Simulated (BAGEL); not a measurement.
# FCI/STO-3G (density fitting with qzvpp-jkfit) run of CH4O (SMILES CO)

What is the vertical ionisation energy of CH4O at FCI/STO-3G (density fitting with qzvpp-jkfit)? 

The calculation is run with BAGEL 1.2.2.

16 further runs of the same task are left out: 16 set aside as unsound or not needed.

**Experimental background.**

NIST CCCBDB quotes, for the gas: vertical ionisation energy 10.96 eV.

The results are compared with them further down.

## Step 1: The structure to begin with

CH4O: 6 atoms, total charge 0, spin state singlet. SMILES: `CO`. The shape is that of a PBE0-D4/def2-TZVP optimisation.

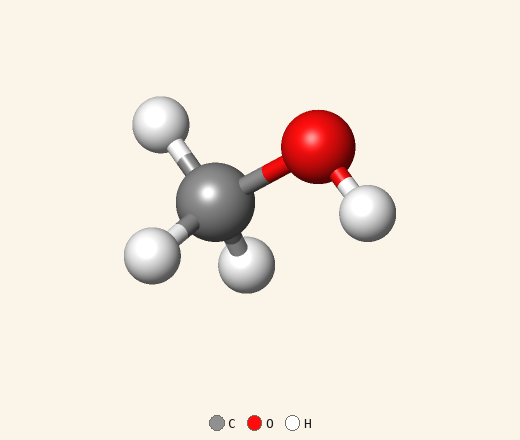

Viewed from a chosen angle; carbon grey, oxygen red, hydrogen white.

## Step 2: The energy at FCI/STO-3G (density fitting with qzvpp-jkfit)

input.json reads:

```json
{ "bagel": [

{
  "title": "molecule",
  "basis": "sto-3g",
  "df_basis": "qzvpp-jkfit",
  "angstrom": true,
  "geometry": [
    { "atom": "C", "xyz": [   -0.088400,   -0.207400,   -0.275700 ] },
    { "atom": "O", "xyz": [   -0.165000,    0.316500,    1.030100 ] },
    { "atom": "H", "xyz": [   -0.864700,   -0.968400,   -0.360900 ] },
    { "atom": "H", "xyz": [    0.878800,   -0.683600,   -0.479200 ] },
    { "atom": "H", "xyz": [   -0.272700,    0.554400,   -1.043400 ] },
    { "atom": "H", "xyz": [    0.512100,    0.988500,    1.129100 ] }
  ]
},
{
  "title": "hf"
},
{
  "title": "fci",
  "nstate": 1,
  "ncore": 2
}

]}
```

Started as:

```console
$ BAGEL_NUM_THREADS=1 BAGEL input.json > input.out
```

Standard output:

```text
* using 1 threads per process

  ===============================================================
  ===============================================================

  *** Geometry ***

  { "atom" : "C", "xyz" : [     -0.167052,     -0.391929,     -0.520997 ] },
  { "atom" : "O", "xyz" : [     -0.311805,      0.598098,      1.946607 ] },
  { "atom" : "H", "xyz" : [     -1.634046,     -1.830011,     -0.682002 ] },
  { "atom" : "H", "xyz" : [      1.660691,     -1.291817,     -0.905557 ] },
  { "atom" : "H", "xyz" : [     -0.515328,      1.047664,     -1.971740 ] },
  { "atom" : "H", "xyz" : [      0.967729,      1.867994,      2.133690 ] },

  Number of auxiliary basis functions:      224

  Since a DF basis is specified, we compute 2- and 3-index integrals:
    o Being stored without compression. Storage requirement is 0.000 GB

  Number of basis functions:       14
  Number of electrons      :       18

    * METHOD: MOLECULE                             0.03

  *** RHF ***

  === Nuclear Repulsion ===
    40.4580026066

      * DIIS with orbital gradients will be used.

  === RHF iteration (sto-3g) ===
      0       -113.50117189          0.02758710           0.00
      1       -113.54464494          0.00616477           0.00
      2       -113.54685882          0.00119321           0.00
[... 6 lines of this table left out ...]
      9       -113.54700206          0.00000000           0.00
    * SCF iteration converged.

    * Permanent dipole moment:
           (   -0.395798,    -0.192295,     0.382017) a.u.

    * METHOD: HF                                   0.04

  ---------------------------
        FCI calculation
  ---------------------------

  Performs exactly the same way as Knowles & Handy 1984 CPL

  o alpha-beta strings
      length:          1584
  o size of the space
      determinant space:  627264
      spin-adapted space: 169884

  o single displacement lists (alpha)
      length:         33264
  o single displacement lists (beta)
      length:         33264

     guess   0:   closed 1111111.....         open ............

  === FCI iteration ===

      0  0      -113.54700206     6.07e-04      0.80
      1  0      -113.65509628     2.13e-04      0.78
      2  0      -113.66400776     8.05e-05      0.76
[... 13 lines of this table left out ...]
     16  0 *    -113.66522431     8.33e-11      0.72

     * ci vector, state   0, <S^2> = 0.0000
       2222222.....     0.9680754478
       2222.22.2...    -0.0561506207
       222.222..2..    -0.0525941055

    * METHOD: FCI                                 13.58

  ===============================================================
```

Run time: 14 s. Hardware: 1 thread of Arm Neoverse V2, shared host; peak memory 0.95 GiB.

## Step 3: The doublet cation at the same level

input.json reads:

```json
{ "bagel": [

{
  "title": "molecule",
  "basis": "sto-3g",
  "df_basis": "qzvpp-jkfit",
  "angstrom": "true",
  "geometry": [
    { "atom": "C", "xyz": [      -0.088400,      -0.207400,      -0.275700 ] },
    { "atom": "O", "xyz": [      -0.165000,       0.316500,       1.030100 ] },
    { "atom": "H", "xyz": [      -0.864700,      -0.968400,      -0.360900 ] },
    { "atom": "H", "xyz": [       0.878800,      -0.683600,      -0.479200 ] },
    { "atom": "H", "xyz": [      -0.272700,       0.554400,      -1.043400 ] },
    { "atom": "H", "xyz": [       0.512100,       0.988500,       1.129100 ] }
  ]
},

{
  "title": "hf",
  "charge": 2
},

{
  "title": "fci",
  "nstate": 1,
  "charge": 1,
  "ncore": 2,
  "nspin": 1
}

]}
```

Started as:

```console
$ BAGEL_NUM_THREADS=1 BAGEL input.json > input.out
```

Standard output:

```text
* using 1 threads per process

  ===============================================================
  ===============================================================

  *** Geometry ***

  { "atom" : "C", "xyz" : [     -0.167052,     -0.391929,     -0.520997 ] },
  { "atom" : "O", "xyz" : [     -0.311805,      0.598098,      1.946607 ] },
  { "atom" : "H", "xyz" : [     -1.634046,     -1.830011,     -0.682002 ] },
  { "atom" : "H", "xyz" : [      1.660691,     -1.291817,     -0.905557 ] },
  { "atom" : "H", "xyz" : [     -0.515328,      1.047664,     -1.971740 ] },
  { "atom" : "H", "xyz" : [      0.967729,      1.867994,      2.133690 ] },

  Number of auxiliary basis functions:      224

  Since a DF basis is specified, we compute 2- and 3-index integrals:
    o Being stored without compression. Storage requirement is 0.000 GB

[... 18 lines left out ...]
    * SCF iteration converged.
[... 1 line left out ...]
    * Permanent dipole moment:
[... 16 lines left out ...]
  o single displacement lists (alpha)
      length:         33264
  o single displacement lists (beta)
      length:         38808

     guess   0:   closed 111111......         open ......1.....

  === FCI iteration ===

      0  0      -113.19073661     6.51e-04      0.88
      1  0      -113.35275968     3.20e-04      0.86
      2  0      -113.38546184     1.22e-04      0.86
[... 16 lines of this table left out ...]
     19  0      -113.38969688     4.07e-10      0.90
    ** throwing out 1 trial vectors **
     20  0      -113.38969688     1.61e-10      0.90
    ** throwing out 1 trial vectors **
     21  0 *    -113.38969688     5.91e-11      0.81

     * ci vector, state   0, <S^2> = 0.7500
       222222a.....    -0.9151770760
       2222a22.....     0.2625281277
       22a222a.b...    -0.0616514699
       222a22ab....     0.0591397645
       2a2222a.b...     0.0556072951
       22222ba...a.     0.0545008262
       2222.2a..2..    -0.0516376808
       a22222ab....    -0.0510729526

    * METHOD: FCI                                 19.66

  ===============================================================
```

It took 20 s on 1 thread of Arm Neoverse V2, shared host; peak memory 1.2 GiB.

## Step 4: What came out

At FCI/STO-3G (density fitting with qzvpp-jkfit), 2 core orbitals frozen:

| quantity | value |
| --- | --- |
| singlet CH4O: total energy | -113.66522 Eh |
| doublet cation: total energy | -113.38970 Eh |
| vertical ionisation energy (to the doublet cation) | 7.497 eV |

**Reading.** Removing an electron at fixed nuclei costs 7.50 eV (173 kcal/mol). The measured vertical value is 10.96 eV (NIST CCCBDB): this level is 3.46 eV (32 %) too low. In a minimal basis such a difference can be off by several eV, whatever the method.
